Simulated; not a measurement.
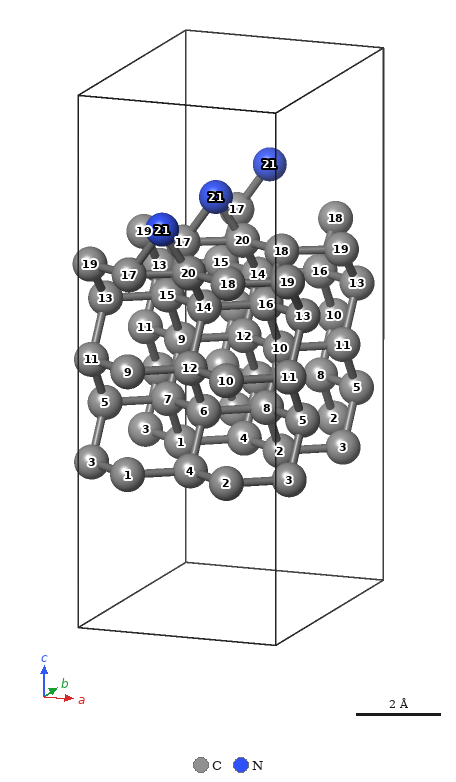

**Figure 1.** The starting structure (ball-and-stick view of the 1 × 2 repeat of the cell, with the vacuum cut short, seen slightly off an axis; atoms are numbered from 1 in the order of the input). An atom can appear more than once, as a periodic image. Near neighbours in the periodic cell (some may lie outside the picture): C has 3 C at 1.44 to 1.55 Å; C has 4 C at 1.48 to 1.60 Å; C has 3 C at 1.44 to 1.48 Å and 1 N at 1.43 to 1.45 Å; N has 2 C at 1.43 to 1.45 Å.

C₂₀N: geometry relaxation (part 1 of 3)

System: C₂₀N (slab, 21 atoms in the cell).
Method: DFT PBE, scalar-relativistic, plane waves, PAW, PAW set soft_1, spin-polarised.

The structure derives from an entry of the Crystallography Open Database. The input holds or restrains some coordinates. Forces given for the steps count only the free coordinates. Figures and captions count atoms from 1; the log counts them from 0 in places.

### What the program printed
```
Engine: dft, x86_64-unknown-linux-gnu
Pseudopotentials: kind: paw
Pseudopotential: C, paw, valence charge 4, recommended cutoff 420 eV (normal), [file]
Pseudopotential: N, paw, valence charge 5, recommended cutoff 420 eV (normal), [file]
Functional definition: PBE
  parameter kappa = 0.804
  parameter beta = 0.06672455060314922
  exchange = pbe_x(kappa = kappa, mu = beta*pi^2/3)
  correlation = pbe_c(beta = beta)
Crystal: 21 atoms, lattice volume = 367.631 Å³
Basis set: ecut = 420 eV, 7175 PW (Γ), exchange–correlation on 72×48×288 points (8 copies of the dense FFT grid, shifted against one another)
Bands: 65, of which v1, the nominal top of the filled ones, is band 43 counted from 1 (42 counted from 0)
Symmetry: 1 space group operations
k-points: 21 of 40 (time reversal used)
Non-local potential: C, projectors of the file, l = 0: 2, l = 1: 2, l = 2: 1
Non-local potential: N, projectors of the file, l = 0: 2, l = 1: 2, l = 2: 1
PAW form: soft (Blöchl's): semilocal exchange-correlation on the pseudo side does not see the compensation charge
PAW one-centre angular grid: C, 110 points (default); XC on 64 Gauss nodes
PAW one-centre angular grid: N, 110 points (default); XC on 64 Gauss nodes
Initial density: superposition of atomic densities (neutral atoms: chi_scale 0, normalization atom)
Starting moments: Σ|m| = 3 μB on 1 of 21 sites
Initial wavefunctions: pseudopotential atomic-orbital guess
Functional: x = pbe(κ = 0.804, μ = 0.2195149727645171), c = pbe(β = 0.06672455060314922)
SCF iter   1: F=—  HF=-5388.700247 eV  |F-HF|=—  |Δ(HF+E_count)|=         —  Δρ=4.73e-2 (↑4.53e-2 ↓4.73e-2)  dr2=1.81e1  dr2_m=2.16e0  M=0.900 μB ∫|m|=1.449 μB  β_m=0.30  ethr=3.10e-3  p=-0.000 e·Å  D=-6.21e-7 V/Å  ΔV_dip=0.00 eV  dr2_dipole=7.40e-2  V_vac-E_F(+/−)=8.32/8.32 eV  ⟨swp⟩=8.7  Hψ=16264  notcnv=0  defer=399
efield: sawtooth ramp at fractional position 0.8250 (placed from the atoms, in the widest stretch of the axis that holds none; the zero of the levels goes with the place), width 0.0400; the density the first Hamiltonian is built on has a dipole p = -0.000 e·Å; the dipole correction subtracts the counter field D = -6.21e-7 V/Å, which shifts the + side's vacuum level by +0.00 eV against the − side's; the planar-averaged density in the ramp window peaks in size at 1.1e-6 e/Å³
preconditioner: auto → LDOS  [metal: Δε(μ)=0.033 eV  Ē_g=15.979 eV  σ=0.050 eV  W_gap=0.35  n_scr=48 (ndim 8)  ℏωp=17.9 eV  f_vac=0.573  D(μ)=4.25/eV (n_scr^D=18)]
spin=Collinear: LDOS preconditioning applied to the charge; magnetization (m = ρ↑ − ρ↓) channel mixes plain (no charge-response kernel on spin).
SCF iter   2: F=—  HF=-5385.556436 eV  |F-HF|=—  |Δ(HF+E_count)|=    3.14e0  Δρ=3.35e-2 (↑3.03e-2 ↓3.35e-2)  dr2=7.44e0  dr2_m=1.34e0  M=0.892 μB ∫|m|=1.391 μB  β_m=0.30  ethr=3.10e-3  p=0.059 e·Å  D=2.90e-2 V/Å  ΔV_dip=-0.59 eV  dr2_dipole=2.63e-1  V_vac-E_F(+/−)=7.20/7.79 eV  ⟨swp⟩=3.2  Hψ=5174  notcnv=0  defer=739  κ⁻¹=1.0e0(r=1)
SCF iter   3: F=—  HF=-5383.927629 eV  |F-HF|=—  |Δ(HF+E_count)|=    1.63e0  Δρ=1.82e-2 (↑1.59e-2 ↓1.82e-2)  dr2=7.32e-1  dr2_m=8.31e-1  M=0.871 μB ∫|m|=1.326 μB  β_m=0.30  ethr=3.10e-3  p=0.089 e·Å  D=4.36e-2 V/Å  ΔV_dip=-0.89 eV  dr2_dipole=1.30e-1  V_vac-E_F(+/−)=6.05/6.94 eV  ⟨swp⟩=3.1  Hψ=4241  notcnv=0  defer=742  κ⁻¹=4.6e-2(r=2)
SCF iter   4: F=—  HF=-5384.103195 eV  |F-HF|=—  |Δ(HF+E_count)|=   1.76e-1  Δρ=1.29e-2 (↑1.20e-2 ↓1.29e-2)  dr2=2.47e-1  dr2_m=4.93e-1  M=0.872 μB ∫|m|=1.326 μB  β_m=0.30  ethr=8.61e-4  p=0.042 e·Å  D=2.07e-2 V/Å  ΔV_dip=-0.42 eV  dr2_dipole=1.03e-1  V_vac-E_F(+/−)=6.18/6.60 eV  ⟨swp⟩=3.2  Hψ=4912  notcnv=0  defer=746  κ⁻¹=1.5e-2(r=3)
SCF iter   5: F=—  HF=-5384.246515 eV  |F-HF|=—  |Δ(HF+E_count)|=   1.43e-1  Δρ=9.60e-3 (↑9.38e-3 ↓9.60e-3)  dr2=1.32e-1  dr2_m=2.96e-1  M=0.887 μB ∫|m|=1.362 μB  β_m=0.30  ethr=2.91e-4  p=0.002 e·Å  D=1.18e-3 V/Å  ΔV_dip=-0.02 eV  dr2_dipole=6.54e-2  V_vac-E_F(+/−)=6.37/6.39 eV  ⟨swp⟩=3.0  Hψ=3729  notcnv=0  defer=746  κ⁻¹=4.8e-4(r=4)
SCF iter   6: F=—  HF=-5384.336639 eV  |F-HF|=—  |Δ(HF+E_count)|=   9.01e-2  Δρ=7.27e-3 (↑7.19e-3 ↓7.27e-3)  dr2=7.94e-3  dr2_m=1.75e-1  M=0.928 μB ∫|m|=1.452 μB  β_m=0.30  ethr=1.56e-4  p=-0.043 e·Å  D=-2.09e-2 V/Å  ΔV_dip=0.43 eV  dr2_dipole=1.28e-3  V_vac-E_F(+/−)=6.59/6.16 eV  ⟨swp⟩=2.8  Hψ=3807  notcnv=0  defer=743  κ⁻¹=3.3e-5(r=5)
SCF iter   7: F=—  HF=-5384.392178 eV  |F-HF|=—  |Δ(HF+E_count)|=   5.55e-2  Δρ=6.04e-3 (↑5.86e-3 ↓6.04e-3)  dr2=2.19e-3  dr2_m=1.19e-1  M=0.935 μB ∫|m|=1.535 μB  β_m=1.20  ethr=9.34e-6  p=-0.046 e·Å  D=-2.29e-2 V/Å  ΔV_dip=0.47 eV  dr2_dipole=5.18e-4  V_vac-E_F(+/−)=6.57/6.10 eV  ⟨swp⟩=2.2  Hψ=4710  notcnv=0  defer=737
Mixer restart at iter 7: flushing history
spin-set hold released at iteration 7 (site moments contracting): the magnetisation degrees of freedom join the quasi-Newton model from the next iteration; the mixer history was flushed
SCF iter   8: F=—  HF=-5384.508962 eV  |F-HF|=—  |Δ(HF+E_count)|=   1.17e-1  Δρ=4.02e-3 (↑3.52e-3 ↓4.02e-3)  dr2=2.69e-2  dr2_m=4.51e-2  M=0.990 μB ∫|m|=1.977 μB  β_m=0.39  ethr=2.58e-6  p=-0.048 e·Å  D=-2.37e-2 V/Å  ΔV_dip=0.48 eV  dr2_dipole=7.45e-3  V_vac-E_F(+/−)=6.60/6.11 eV  ⟨swp⟩=4.2  Hψ=6730  notcnv=0  defer=737
density mixer auto → msr1: a metal under ldos (density of states about μ 0.94 of a free-electron gas's, 48 screened modes)
SCF iter   9: F=—  HF=-5384.555403 eV  |F-HF|=—  |Δ(HF+E_count)|=   4.64e-2  Δρ=4.34e-3 (↑4.00e-3 ↓4.34e-3)  dr2=1.45e-2  dr2_m=5.72e-2  M=0.963 μB ∫|m|=2.218 μB  β_m=0.70  ethr=2.58e-6  p=-0.053 e·Å  D=-2.59e-2 V/Å  ΔV_dip=0.53 eV  dr2_dipole=4.33e-3  V_vac-E_F(+/−)=6.62/6.09 eV  ⟨swp⟩=3.0  Hψ=4662  notcnv=0  defer=737
SCF iter  10: F=—  HF=-5384.697896 eV  |F-HF|=—  |Δ(HF+E_count)|=   1.42e-1  Δρ=4.22e-3 (↑4.22e-3 ↓4.07e-3)  dr2=1.03e-2  dr2_m=5.72e-2  M=0.906 μB ∫|m|=2.794 μB  β_m=0.85  ethr=2.58e-6  p=-0.063 e·Å  D=-3.12e-2 V/Å  ΔV_dip=0.64 eV  dr2_dipole=4.11e-3  V_vac-E_F(+/−)=6.64/6.01 eV  ⟨swp⟩=3.6  Hψ=5792  notcnv=0  defer=737
SCF iter  11: F=—  HF=-5384.831343 eV  |F-HF|=—  |Δ(HF+E_count)|=   1.33e-1  Δρ=2.77e-3 (↑2.25e-3 ↓2.77e-3)  dr2=4.37e-3  dr2_m=2.08e-2  M=0.902 μB ∫|m|=3.316 μB  β_m=0.61  ethr=2.58e-6  p=-0.077 e·Å  D=-3.80e-2 V/Å  ΔV_dip=0.77 eV  dr2_dipole=7.09e-4  V_vac-E_F(+/−)=6.65/5.88 eV  ⟨swp⟩=3.8  Hψ=6584  notcnv=0  defer=747
SCF iter  12: F=—  HF=-5384.878286 eV  |F-HF|=—  |Δ(HF+E_count)|=   4.69e-2  Δρ=8.83e-4 (↑8.43e-4 ↓8.83e-4)  dr2=1.96e-3  dr2_m=2.24e-3  M=0.909 μB ∫|m|=3.801 μB  β_m=0.80  ethr=2.58e-6  p=-0.097 e·Å  D=-4.75e-2 V/Å  ΔV_dip=0.97 eV  dr2_dipole=2.02e-4  V_vac-E_F(+/−)=6.66/5.69 eV  ⟨swp⟩=4.4  Hψ=7296  notcnv=0  defer=751
SCF iter  13: F=—  HF=-5384.878510 eV  |F-HF|=—  |Δ(HF+E_count)|=   2.24e-4  Δρ=7.79e-4 (↑7.79e-4 ↓7.52e-4)  dr2=1.17e-3  dr2_m=1.80e-3  M=0.911 μB ∫|m|=3.828 μB  β_m=0.78  ethr=2.31e-6  p=-0.101 e·Å  D=-4.99e-2 V/Å  ΔV_dip=1.02 eV  dr2_dipole=3.28e-6  V_vac-E_F(+/−)=6.67/5.65 eV  ⟨swp⟩=2.5  Hψ=4526  notcnv=0  defer=755
SCF iter  14: F=—  HF=-5384.882502 eV  |F-HF|=—  |Δ(HF+E_count)|=   3.99e-3  Δρ=2.20e-4 (↑1.35e-4 ↓2.20e-4)  dr2=1.92e-4  dr2_m=8.42e-5  M=0.911 μB ∫|m|=3.734 μB  β_m=0.88  ethr=1.37e-6  p=-0.098 e·Å  D=-4.81e-2 V/Å  ΔV_dip=0.98 eV  dr2_dipole=1.74e-5  V_vac-E_F(+/−)=6.67/5.69 eV  ⟨swp⟩=3.3  Hψ=4958  notcnv=0  defer=755
SCF iter  15: F=—  HF=-5384.882631 eV  |F-HF|=—  |Δ(HF+E_count)|=   1.29e-4  Δρ=1.05e-4 (↑8.63e-5 ↓1.05e-4)  dr2=8.40e-5  dr2_m=1.76e-5  M=0.912 μB ∫|m|=3.750 μB  β_m=0.89  ethr=2.26e-7  p=-0.097 e·Å  D=-4.78e-2 V/Å  ΔV_dip=0.97 eV  dr2_dipole=2.32e-8  V_vac-E_F(+/−)=6.67/5.70 eV  ⟨swp⟩=2.4  Hψ=3988  notcnv=0  defer=755
SCF iter  16: F=—  HF=-5384.882650 eV  |F-HF|=—  |Δ(HF+E_count)|=   1.88e-5  Δρ=5.30e-5 (↑4.23e-5 ↓5.30e-5)  dr2=3.07e-5  dr2_m=5.72e-6  M=0.913 μB ∫|m|=3.747 μB  β_m=0.87  ethr=9.89e-8  p=-0.097 e·Å  D=-4.80e-2 V/Å  ΔV_dip=0.98 eV  dr2_dipole=8.87e-6  V_vac-E_F(+/−)=6.67/5.69 eV  ⟨swp⟩=2.4  Hψ=3725  notcnv=0  defer=755
SCF iter  17: F=—  HF=-5384.882659 eV  |F-HF|=—  |Δ(HF+E_count)|=   9.44e-6  Δρ=2.09e-5 (↑1.49e-5 ↓2.09e-5)  dr2=4.93e-6  dr2_m=7.94e-7  M=0.913 μB ∫|m|=3.751 μB  β_m=0.83  ethr=1.84e-8  p=-0.097 e·Å  D=-4.78e-2 V/Å  ΔV_dip=0.97 eV  dr2_dipole=1.12e-6  V_vac-E_F(+/−)=6.67/5.69 eV  ⟨swp⟩=39.0  Hψ=40662  notcnv=0
SCF iter  18: F=—  HF=-5384.882659 eV  |F-HF|=—  |Δ(HF+E_count)|=   1.23e-7  Δρ=1.84e-5 (↑1.38e-5 ↓1.84e-5)  dr2=1.41e-6  dr2_m=7.89e-7  M=0.913 μB ∫|m|=3.751 μB  β_m=0.81  ethr=5.80e-9  p=-0.097 e·Å  D=-4.78e-2 V/Å  ΔV_dip=0.97 eV  dr2_dipole=4.85e-7  V_vac-E_F(+/−)=6.67/5.69 eV  ⟨swp⟩=18.2  Hψ=25152  notcnv=0
SCF iter  19: F=-5384.882661 eV  HF=-5384.882661 eV  |F-HF|=1.86e-7  |Δ(HF+E_count)|=   1.77e-6  Δρ=4.48e-6 (↑3.76e-6 ↓4.48e-6)  dr2=1.73e-7  dr2_m=3.17e-8  M=0.913 μB ∫|m|=3.754 μB  ethr=1.66e-9  p=-0.097 e·Å  D=-4.77e-2 V/Å  ΔV_dip=0.97 eV  dr2_dipole=2.45e-9  V_vac-E_F(+/−)=6.67/5.69 eV  ⟨swp⟩=15.7  Hψ=24479  notcnv=0
SCF 1 converged in 19 iterations: F = -5384.882661 eV  dr2 = 1.73e-7
  greatest PAW one-centre occupation: 0.840 electrons in one spin orbital (limit 2), on the N atom at site 20 (counted from 0), in its partial waves of l = 0
relax step   1: F+E_penalty+E_count = -5384.88266100 eV  Δ(F+E_penalty+E_count) = +0.000e0 eV  max|allowed force component| = 2.120e0 eV/Å  Δτ_max = 0.0000 Å  (19 SCF iters, dr2 threshold 1.56e-5 eV, accepted)
Initial density: handed on by an earlier stage of this run
Starting moments: Σ|m| = 3 μB on 1 of 21 sites; this step starts from the density that it was given
Initial wavefunctions: those handed on with the density
iter 1 solved again at ethr=3.14e-5 eV; its pass at ethr=3.10e-3 eV (dr2=2.67e-2 eV) is discarded
SCF iter   1: F=—  HF=-5384.922320 eV  |F-HF|=—  |Δ(HF+E_count)|=         —  Δρ=2.09e-3 (↑1.63e-3 ↓2.09e-3)  dr2=2.53e-2  dr2_m=6.40e-3  M=0.935 μB ∫|m|=3.776 μB  β_m=1.20  ethr=3.14e-5  p=-0.097 e·Å  D=-4.77e-2 V/Å  ΔV_dip=0.97 eV  dr2_dipole=1.63e-3  V_vac-E_F(+/−)=6.64/5.67 eV  ⟨swp⟩=2.0  Hψ=7865  notcnv=0  defer=745
efield: sawtooth ramp at fractional position 0.8250 (handed on by an earlier solve), width 0.0400; the density the first Hamiltonian is built on has a dipole p = -0.097 e·Å; the dipole correction subtracts the counter field D = -4.77e-2 V/Å, which shifts the + side's vacuum level by +0.97 eV against the − side's; the planar-averaged density in the ramp window peaks in size at 1.5e-6 e/Å³
preconditioner: auto → LDOS  [metal: Δε(μ)=0.049 eV  Ē_g=15.414 eV  σ=0.050 eV  W_gap=0.48  n_scr=48 (ndim 8)  ℏωp=17.9 eV  f_vac=0.582  D(μ)=1.56/eV (n_scr^D=4)]
spin=Collinear: LDOS preconditioning applied to the charge; magnetization (m = ρ↑ − ρ↓) channel mixes plain (no charge-response kernel on spin).
SCF iter   2: F=—  HF=-5384.926504 eV  |F-HF|=—  |Δ(HF+E_count)|=   4.18e-3  Δρ=9.10e-4 (↑7.66e-4 ↓9.10e-4)  dr2=1.03e-2  dr2_m=1.35e-4  M=0.937 μB ∫|m|=3.784 μB  β_m=0.32  ethr=2.98e-5  p=-0.098 e·Å  D=-4.82e-2 V/Å  ΔV_dip=0.98 eV  dr2_dipole=1.04e-3  V_vac-E_F(+/−)=6.65/5.67 eV  ⟨swp⟩=2.0  Hψ=3479  notcnv=0  defer=745
density mixer auto → msr1: a metal under ldos (density of states about μ 0.55 of a free-electron gas's, 48 screened modes)
SCF iter   3: F=—  HF=-5384.924721 eV  |F-HF|=—  |Δ(HF+E_count)|=   1.78e-3  Δρ=6.09e-4 (↑6.09e-4 ↓5.60e-4)  dr2=2.94e-3  dr2_m=5.14e-4  M=0.934 μB ∫|m|=3.786 μB  β_m=0.62  ethr=1.21e-5  p=-0.098 e·Å  D=-4.84e-2 V/Å  ΔV_dip=0.99 eV  dr2_dipole=4.34e-4  V_vac-E_F(+/−)=6.66/5.67 eV  ⟨swp⟩=1.9  Hψ=2547  notcnv=0  defer=745
SCF iter   4: F=—  HF=-5384.925362 eV  |F-HF|=—  |Δ(HF+E_count)|=   6.41e-4  Δρ=9.11e-5 (↑9.11e-5 ↓8.37e-5)  dr2=3.09e-5  dr2_m=1.18e-5  M=0.927 μB ∫|m|=3.781 μB  β_m=0.69  ethr=3.46e-6  p=-0.098 e·Å  D=-4.81e-2 V/Å  ΔV_dip=0.98 eV  dr2_dipole=1.73e-6  V_vac-E_F(+/−)=6.67/5.69 eV  ⟨swp⟩=2.0  Hψ=3532  notcnv=0  defer=745
SCF iter   5: F=—  HF=-5384.925513 eV  |F-HF|=—  |Δ(HF+E_count)|=   1.51e-4  Δρ=3.76e-5 (↑3.76e-5 ↓3.40e-5)  dr2=4.83e-6  dr2_m=3.30e-6  M=0.926 μB ∫|m|=3.780 μB  β_m=0.78  ethr=3.63e-8  p=-0.098 e·Å  D=-4.81e-2 V/Å  ΔV_dip=0.98 eV  dr2_dipole=1.57e-7  V_vac-E_F(+/−)=6.67/5.69 eV  ⟨swp⟩=27.5  Hψ=33461  notcnv=0
SCF iter   6: F=-5384.925528 eV  HF=-5384.925530 eV  |F-HF|=2.71e-6  |Δ(HF+E_count)|=   1.75e-5  Δρ=3.25e-5 (↑1.17e-5 ↓3.25e-5)  dr2=4.70e-6  dr2_m=1.37e-6  M=0.925 μB ∫|m|=3.779 μB  ethr=5.68e-9  p=-0.098 e·Å  D=-4.82e-2 V/Å  ΔV_dip=0.98 eV  dr2_dipole=5.05e-7  V_vac-E_F(+/−)=6.67/5.69 eV  ⟨swp⟩=21.1  Hψ=28087  notcnv=0
SCF 2 converged in 6 iterations: F = -5384.925528 eV  dr2 = 4.70e-6
[... from here on the iterations of each SCF are left out, up to the last one ...]
```

The PBE relaxation behind this (21 atoms in its input) needed 2.1 min of wall time on 2 threads of AMD EPYC 9R45 (Zen 5), with a peak memory of 1.2 GiB. Command: `dft run input.yaml --threads 2 --pin off --max-ram 6144MiB --backend cpu --events-out ev --progress --plain --runs-dir out`. The host was shared with other jobs. The program was a development build.
